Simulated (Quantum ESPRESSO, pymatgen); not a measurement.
# Which functional gets the lattice constants of InAs right?

InAs in the cubic space group F4̄3m; a = 6.058 Å, as measured (Physical Review, Serie 3. B - Condensed Matter 41, 12079 (1990)). The cell and the atoms were relaxed at zero pressure with three functionals in Quantum ESPRESSO.

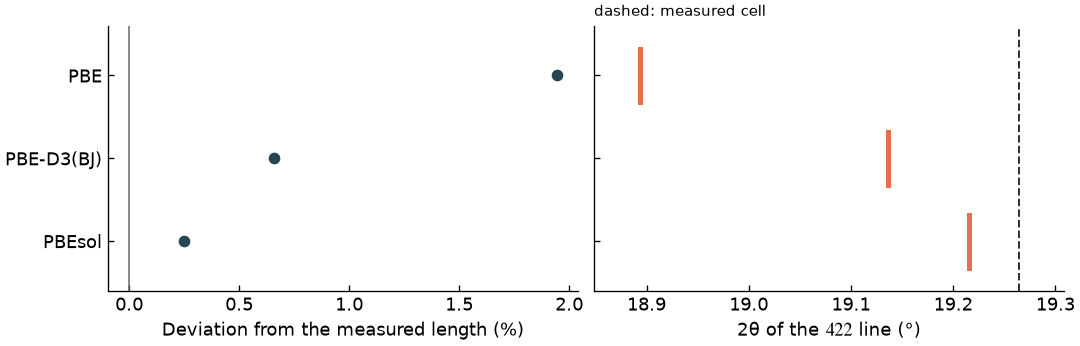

The volume deviates by +0.7 % with PBEsol, the smallest cell, to +5.9 % with PBE, the largest. The dispersion correction in PBE-D3(BJ) makes the cell's volume 3.7 % smaller than with PBE alone. In a powder pattern that matters: with X-rays of 0.4138 Å the (422) line stands at 19.26° for the measured cell and between 18.89° and 19.22° for the computed ones, a smaller cell giving the larger angle. The computed cells leave out thermal expansion and zero-point motion, which usually make a real cell slightly larger; the temperature of the measurement isn't recorded.

| functional | a (Å) | volume (%) |
| --- | --- | --- |
| measured | 6.058 |  |
| PBEsol | 6.073 | +0.7 |
| PBE-D3(BJ) | 6.098 | +2.0 |
| PBE | 6.176 | +5.9 |

What the underlying runs cost (InAs), on shared hosts:

| program | run | level | atoms | k-mesh | cutoff | hardware | wall time |
| --- | --- | --- | --- | --- | --- | --- | --- |
| pymatgen | X-ray powder pattern | – | – | – | – | 4 threads of Arm Neoverse V1 | 2.8 s |
| Quantum ESPRESSO's pw.x | cell relaxation | PBE | 2 | 9×9×9 | 544.2 eV | 4 MPI ranks of Arm Neoverse V1 | 27 s |
| Quantum ESPRESSO's pw.x | cell relaxation | PBEsol | 2 | 9×9×9 | 544.2 eV | 4 MPI ranks of Arm Neoverse V1 | 22 s |
| Quantum ESPRESSO's pw.x | cell relaxation | PBE-D3(BJ) | 2 | 9×9×9 | 544.2 eV | 4 MPI ranks of Arm Neoverse V1 | 27 s |

[This study's Quantum ESPRESSO runs used version 7.5.]
